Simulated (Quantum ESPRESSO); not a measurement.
## Workfunction calculation of Mo4C3 (part 1 of 2)

- system: Mo4C3 (slab, 7 atoms in the cell)
- method: Kohn-Sham DFT of a periodic cell, RPBE with D3(BJ), JTH 2.0 PBE, no spin polarisation (Quantum ESPRESSO 7.5)

The structure derives from a Materials Project entry.

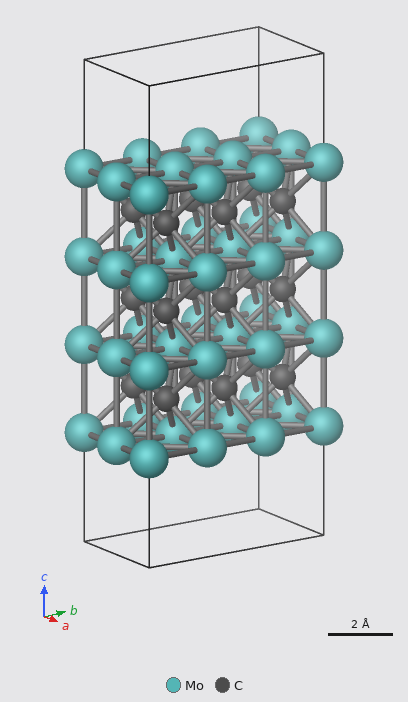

Fig. 1: The structure as given in the input (ball-and-stick view of the 2 × 3 repeat of the cell, with the vacuum cut short, seen slightly off an axis). An atom can appear more than once, as a periodic image. Near neighbours in the periodic cell (some may lie outside the picture): Mo has 3 C at 2.19 Å and 7 Mo at 2.82 to 2.91 Å; C has 6 Mo at 2.19 Å; Mo has 6 C at 2.19 Å and 8 Mo at 2.82 to 2.91 Å.

### Results in brief

```tsv
quantity	value
outcome	converged
electrons treated	68
free energy	−20603.1236 eV
work function, top face	4.46 eV
work function, bottom face	4.46 eV
Fermi energy	6.540 eV
gap on the k-point mesh	none (metallic)
work function (upper face)	4.46 eV
largest force (length of the vector)	2.347 eV/Å
hardware	2 threads of Arm Neoverse N1, 24 GiB of memory available, shared host
wall time	2.6 min (CPU time 5.1 min)
peak memory	0.42 GiB
```

### Notes

Further notes kept with the run: potentials made for another functional. Notes on the run: integrated real space q too different from target q; negative rho. Points of doubt noted for this run: potentials made for another functional; real space augmentation costs some mev and hundredths of ev per a.

### The input
```
&CONTROL
  calculation = 'scf'
  prefix = 'pwscf'
  outdir = './tmp'
  pseudo_dir = './pseudo'
  tprnfor = .true.
  disk_io = 'low'
/
&SYSTEM
  ibrav = 0
  celldm(1) = 8
  nat = 7
  ntyp = 2
  ecutwfc = 45
  ecutrho = 270
  nbnd = 45
  input_dft = 'rpbe'
  occupations = 'smearing'
  smearing = 'fd'
  degauss = 0.01469973
  vdw_corr = 'grimme-d3'
  dftd3_version = 4
/
&ELECTRONS
  conv_thr = 7d-09
  electron_maxstep = 150
  mixing_beta = 0.3
  mixing_mode = 'local-TF'
  tqr = .true.
/
ATOMIC_SPECIES
Mo    95.9500 Mo.GGA_PBE-JTH.UPF
C     12.0110 C.GGA_PBE-JTH.UPF
CELL_PARAMETERS alat
  0.6878582855900  -0.0000000000000   0.0000000000000
 -0.3439291427784   0.5957027495286   0.0000000000000
  0.0000000000000   0.0000000000000   5.5418897574891
ATOMIC_POSITIONS crystal
Mo     0.0000000000    0.0000000000    0.3196776405
C      0.3333333300    0.6666666600    0.3797850937
Mo     0.0000000000    0.0000000000    0.4398925468
C      0.3333333300    0.6666666600    0.5000000000
Mo     0.0000000000    0.0000000000    0.5601074532
C      0.3333333300    0.6666666600    0.6202149063
Mo     0.0000000000    0.0000000000    0.6803223595
K_POINTS automatic
10 10 1 0 0 0
```

### File pp_density.in
```
&INPUTPP
  prefix = 'pwscf'
  outdir = './tmp'
  filplot = 'density.dat'
  plot_num = 0
/
&PLOT
  nfile = 1
  filepp(1) = 'density.dat'
  iflag = 3
  output_format = 6
  fileout = 'density.cube'
/
```

### File pp_potential.in
```
&INPUTPP
  prefix = 'pwscf'
  outdir = './tmp'
  filplot = 'potential.dat'
  plot_num = 11
/
&PLOT
  nfile = 1
  filepp(1) = 'potential.dat'
  iflag = 3
  output_format = 6
  fileout = 'potential.cube'
/
```

Launched with:
```bash
OMP_NUM_THREADS=1 mpirun -n 2 pw.x -nk 2 -in pw.in > pw.out
OMP_NUM_THREADS=1 mpirun -n 1 pp.x -in pp_density.in > pp_density.out
OMP_NUM_THREADS=1 mpirun -n 1 pp.x -in pp_potential.in > pp_potential.out
```

### What the program printed
```
This program is part of the open-source Quantum ESPRESSO suite
     for quantum simulation of materials; please cite
         "P. Giannozzi et al., J. Phys.:Condens. Matter 21 395502 (2009);
         "P. Giannozzi et al., J. Phys.:Condens. Matter 29 465901 (2017);
         "P. Giannozzi et al., J. Chem. Phys. 152 154105 (2020);
          URL
     in publications or presentations arising from this work. More details at

     file Mo.GGA_PBE-JTH.UPF: wavefunction(s)  4S 5S 4P 0P 4D 0D renormalized
     file C.GGA_PBE-JTH.UPF: wavefunction(s)  0S 2P 0P renormalized

     IMPORTANT: XC functional enforced from input :
     Exchange-correlation= RPBE
                           (   1   4  44   4   0   0   0)
     Any further DFT definition will be discarded
     Please, verify this is what you really want

     Message from routine setup:
     using ibrav=0 with symmetry is DISCOURAGED, use correct ibrav instead

     K-points division:     npool     =       2
     Subspace diagonalization in iterative solution of the eigenvalue problem:
     a serial algorithm will be used

     G-vector sticks info
     --------------------
     sticks:   dense  smooth     PW     G-vecs:    dense   smooth      PW
     Sum         559     379    121                87045    47451    8061

     Using Slab Decomposition

     bravais-lattice index     =            0
     lattice parameter (alat)  =       8.0000  a.u.
     unit-cell volume          =    1162.6699 (a.u.)^3
     number of atoms/cell      =            7
     number of atomic types    =            2
     number of electrons       =        68.00
     number of Kohn-Sham states=           45
     kinetic-energy cutoff     =      45.0000  Ry
     charge density cutoff     =     270.0000  Ry
     scf convergence threshold =      7.0E-09
     mixing beta               =       0.3000
     number of iterations used =            8  local-TF  mixing
     Exchange-correlation= RPBE
                           (   1   4  44   4   0   0   0)

     celldm(1)=   8.000000  celldm(2)=   0.000000  celldm(3)=   0.000000
     celldm(4)=   0.000000  celldm(5)=   0.000000  celldm(6)=   0.000000

     crystal axes: (cart. coord. in units of alat)
               a(1) = (   0.687858  -0.000000   0.000000 )
               a(2) = (  -0.343929   0.595703   0.000000 )
               a(3) = (   0.000000   0.000000   5.541890 )

     reciprocal axes: (cart. coord. in units 2 pi/alat)
               b(1) = (  1.453788  0.839345 -0.000000 )
               b(2) = (  0.000000  1.678690 -0.000000 )
               b(3) = ( -0.000000 -0.000000  0.180444 )

     PseudoPot. # 1 for Mo read from file:
     Mo.GGA_PBE-JTH.UPF
     Pseudo is Projector augmented-wave + core cor, Zval = 14.0
     Generated using ATOMPAW code
     Shape of augmentation charge: SINC**2
     Using radial grid of 1076 points,  6 beta functions with:
                l(1) =   0
                l(2) =   0
                l(3) =   1
                l(4) =   1
                l(5) =   2
                l(6) =   2
     Q(r) pseudized with 0 coefficients

     PseudoPot. # 2 for C  read from file:
     C.GGA_PBE-JTH.UPF
     Pseudo is Projector augmented-wave + core cor, Zval =  4.0
     Generated using ATOMPAW code
     Shape of augmentation charge: SINC**2
     Using radial grid of  920 points,  4 beta functions with:
                l(1) =   0
                l(2) =   0
                l(3) =   1
                l(4) =   1
     Q(r) pseudized with 0 coefficients

     atomic species   valence    mass     pseudopotential
     Mo               14.00    95.95000     Mo( 1.00)
     C                 4.00    12.01100     C ( 1.00)

     12 Sym. Ops. (no inversion) found

   Cartesian axes

     site n.     atom                  positions (alat units)
         1        Mo     tau(   1) = (   0.0000000   0.0000000   1.7716182  )
         2        C      tau(   2) = (   0.0000000   0.3971352   2.1047271  )
         3        Mo     tau(   3) = (   0.0000000   0.0000000   2.4378360  )
         4        C      tau(   4) = (   0.0000000   0.3971352   2.7709449  )
         5        Mo     tau(   5) = (   0.0000000   0.0000000   3.1040538  )
         6        C      tau(   6) = (   0.0000000   0.3971352   3.4371626  )
         7        Mo     tau(   7) = (   0.0000000   0.0000000   3.7702715  )

     --------------------------------------------
     DFT-D3 Dispersion Correction (3-body terms):
     --------------------------------------------
       Reference C6 values for interpolation:

         atom   Coordination number   C6
         C          0.000            98.23
         C          0.987            86.49
         C          1.998            58.72
         C          2.999            51.56
         C          3.984            36.41
         Mo         0.000          1691.79
         Mo         1.942          1004.01
         Mo        11.056           674.22

       Values used:

         atom   Coordination number  R0_AB[au]  C6      C8
         Mo         9.625            3.547    674.22  77634.20
         C          5.947            2.750     36.41   1053.14
         Mo        13.816            3.547    674.22  77634.20
         C          5.963            2.750     36.41   1053.14
         Mo        13.816            3.547    674.22  77634.20
         C          5.947            2.750     36.41   1053.14
         Mo         9.625            3.547    674.22  77634.20

         Molecular C6 ( Ry / a.u.^6 ) =     14781.73

     number of k points=    14  Fermi-Dirac smearing, width (Ry)=  0.0147
                       cart. coord. in units 2pi/alat
        k(    1) = (   0.0000000   0.0000000   0.0000000), wk =   0.0200000
        k(    2) = (   0.0000000   0.1678690   0.0000000), wk =   0.1200000
        k(    3) = (   0.0000000   0.3357379   0.0000000), wk =   0.1200000
        k(    4) = (   0.0000000   0.5036069   0.0000000), wk =   0.1200000
        k(    5) = (   0.0000000   0.6714758   0.0000000), wk =   0.1200000
        k(    6) = (   0.0000000  -0.8393448   0.0000000), wk =   0.0600000
        k(    7) = (   0.1453788   0.2518034   0.0000000), wk =   0.1200000
        k(    8) = (   0.1453788   0.4196724   0.0000000), wk =   0.2400000
        k(    9) = (   0.1453788   0.5875414   0.0000000), wk =   0.2400000
        k(   10) = (   0.1453788   0.7554103   0.0000000), wk =   0.2400000
        k(   11) = (   0.2907576   0.5036069   0.0000000), wk =   0.1200000
        k(   12) = (   0.2907576   0.6714758   0.0000000), wk =   0.2400000
        k(   13) = (   0.2907576   0.8393448   0.0000000), wk =   0.1200000
        k(   14) = (   0.4361363   0.7554103   0.0000000), wk =   0.1200000

     Dense  grid:    87045 G-vectors     FFT dimensions: (  30,  30, 240)

     Smooth grid:    47451 G-vectors     FFT dimensions: (  24,  24, 192)
     Real space treatment of Q(r)

     Check: negative core charge=   -0.000024

     Initializing real-space augmentation for DENSE grid
     Message from routine real_space_q:
     integrated real space q too different from target q
     Largest difference:   0.000368 for atom type # 2

     Initial potential from superposition of free atoms

     starting charge      67.9947, renormalised to      68.0000

     negative rho (up, down):  7.307E-04 0.000E+00
     Starting wfcs are   96 randomized atomic wfcs
     Checking if some PAW data can be deallocated...

     Self-consistent Calculation

     iteration #  1     ecut=    45.00 Ry     beta= 0.30
     Davidson diagonalization with overlap
     ethr =  1.00E-02,  avg # of iterations =  2.1

     negative rho (up, down):  9.525E-05 0.000E+00

     total energy              =   -1514.50250608 Ry
     estimated scf accuracy    <       4.81574457 Ry

     iteration #  2     ecut=    45.00 Ry     beta= 0.30
     Davidson diagonalization with overlap
     ethr =  7.08E-03,  avg # of iterations =  1.0

     negative rho (up, down):  6.876E-07 0.000E+00

     total energy              =   -1513.87459325 Ry
     estimated scf accuracy    <       2.42480589 Ry

     iteration #  3     ecut=    45.00 Ry     beta= 0.30
     Davidson diagonalization with overlap
     ethr =  3.57E-03,  avg # of iterations =  3.4

     negative rho (up, down):  2.423E-07 0.000E+00

     total energy              =   -1514.26509160 Ry
     estimated scf accuracy    <       0.19944463 Ry

     iteration #  4     ecut=    45.00 Ry     beta= 0.30
     Davidson diagonalization with overlap
     ethr =  2.93E-04,  avg # of iterations =  3.5

     total energy              =   -1514.29185986 Ry
     estimated scf accuracy    <       0.15931137 Ry

     iteration #  5     ecut=    45.00 Ry     beta= 0.30
     Davidson diagonalization with overlap
     ethr =  2.34E-04,  avg # of iterations =  2.6

     total energy              =   -1514.30442345 Ry
     estimated scf accuracy    <       0.05260696 Ry

     iteration #  6     ecut=    45.00 Ry     beta= 0.30
     Davidson diagonalization with overlap
     ethr =  7.74E-05,  avg # of iterations =  5.6

     negative rho (up, down):  2.919E-08 0.000E+00

     total energy              =   -1514.30242809 Ry
     estimated scf accuracy    <       0.04401075 Ry

     iteration #  7     ecut=    45.00 Ry     beta= 0.30
     Davidson diagonalization with overlap
     ethr =  6.47E-05,  avg # of iterations =  3.3

     total energy              =   -1514.30629704 Ry
     estimated scf accuracy    <       0.07578290 Ry

     iteration #  8     ecut=    45.00 Ry     beta= 0.30
     Davidson diagonalization with overlap
     ethr =  6.47E-05,  avg # of iterations =  1.2

     negative rho (up, down):  2.552E-08 0.000E+00

     total energy              =   -1514.29589255 Ry
     estimated scf accuracy    <       0.02533824 Ry

     iteration #  9     ecut=    45.00 Ry     beta= 0.30
     Davidson diagonalization with overlap
     ethr =  3.73E-05,  avg # of iterations =  2.9

     negative rho (up, down):  4.629E-08 0.000E+00

     total energy              =   -1514.30247136 Ry
     estimated scf accuracy    <       0.00651395 Ry

     iteration # 10     ecut=    45.00 Ry     beta= 0.30
     Davidson diagonalization with overlap
     ethr =  9.58E-06,  avg # of iterations =  4.2

     negative rho (up, down):  1.546E-06 0.000E+00

     total energy              =   -1514.30056977 Ry
     estimated scf accuracy    <       0.00760063 Ry

     iteration # 11     ecut=    45.00 Ry     beta= 0.30
     Davidson diagonalization with overlap
     ethr =  9.58E-06,  avg # of iterations =  4.1

     negative rho (up, down):  1.249E-04 0.000E+00

     total energy              =   -1514.30129209 Ry
     estimated scf accuracy    <       0.00159405 Ry

     iteration # 12     ecut=    45.00 Ry     beta= 0.30
     Davidson diagonalization with overlap
     ethr =  2.34E-06,  avg # of iterations =  5.1

     negative rho (up, down):  1.105E-03 0.000E+00

     total energy              =   -1514.30144306 Ry
     estimated scf accuracy    <       0.00070452 Ry

     iteration # 13     ecut=    45.00 Ry     beta= 0.30
     Davidson diagonalization with overlap
     ethr =  1.04E-06,  avg # of iterations =  4.0

     negative rho (up, down):  9.499E-04 0.000E+00

     total energy              =   -1514.30157750 Ry
     estimated scf accuracy    <       0.00044430 Ry

     iteration # 14     ecut=    45.00 Ry     beta= 0.30
     Davidson diagonalization with overlap
     ethr =  6.53E-07,  avg # of iterations =  3.6

     negative rho (up, down):  5.791E-04 0.000E+00

     total energy              =   -1514.30164115 Ry
     estimated scf accuracy    <       0.00003551 Ry

     iteration # 15     ecut=    45.00 Ry     beta= 0.30
     Davidson diagonalization with overlap
     ethr =  5.22E-08,  avg # of iterations =  2.1

     negative rho (up, down):  5.144E-04 0.000E+00

     total energy              =   -1514.30164880 Ry
     estimated scf accuracy    <       0.00000624 Ry

     iteration # 16     ecut=    45.00 Ry     beta= 0.30
     Davidson diagonalization with overlap
     ethr =  9.18E-09,  avg # of iterations =  4.1

     negative rho (up, down):  5.958E-04 0.000E+00

     total energy              =   -1514.30165301 Ry
     estimated scf accuracy    <       0.00000246 Ry

     iteration # 17     ecut=    45.00 Ry     beta= 0.30
     Davidson diagonalization with overlap
     ethr =  3.61E-09,  avg # of iterations =  2.6

     negative rho (up, down):  6.049E-04 0.000E+00

     total energy              =   -1514.30165406 Ry
     estimated scf accuracy    <       0.00000076 Ry

     iteration # 18     ecut=    45.00 Ry     beta= 0.30
     Davidson diagonalization with overlap
     ethr =  1.12E-09,  avg # of iterations =  1.4

     negative rho (up, down):  6.167E-04 0.000E+00

     total energy              =   -1514.30165387 Ry
     estimated scf accuracy    <       0.00000068 Ry

     iteration # 19     ecut=    45.00 Ry     beta= 0.30
     Davidson diagonalization with overlap
     ethr =  1.00E-09,  avg # of iterations =  2.0

     negative rho (up, down):  6.175E-04 0.000E+00
```
